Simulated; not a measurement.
# Relaxation around Ag on the Zn site in ZnS

Ag on the Zn site in ZnS, a crystal with space group F4̄3m: charge state −1, in a supercell of 54 atoms. The atoms were relaxed with r²SCAN.

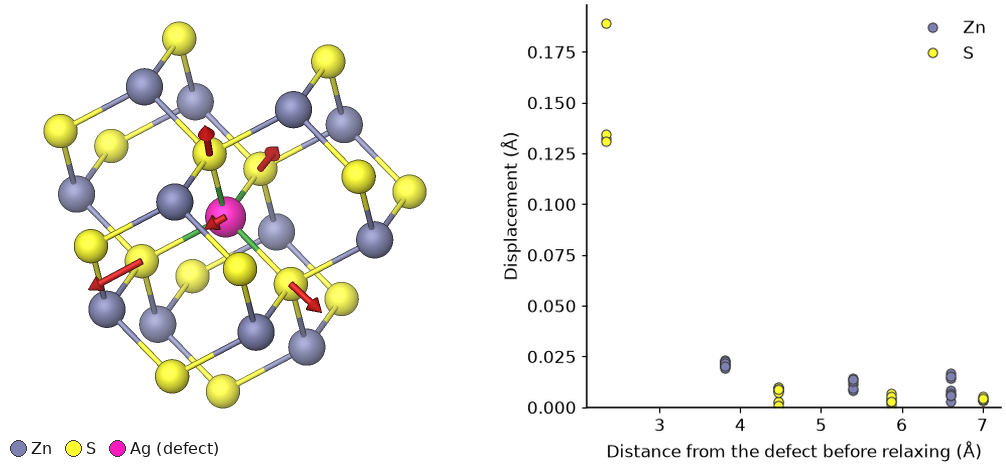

Left: the surroundings of the defect before relaxing, with arrows 8 times as long as the displacements. Right: how far each other atom moves.

The nearest neighbours of the Ag atom are four S. Their distance from it grows from 2.33 to 2.48 Å on average. The largest displacement of another atom is 0.19 Å; beyond 5.7 Å, half the shortest distance between a defect and its periodic image, no atom moves by more than 0.02 Å.

The run (relaxation of atoms, r2SCAN, Zn26AgS27, 54 atoms, charge -1, k-mesh 1×1×1, cutoff 500 eV) took 4 min on 4 threads of Arm Neoverse V1, shared host.
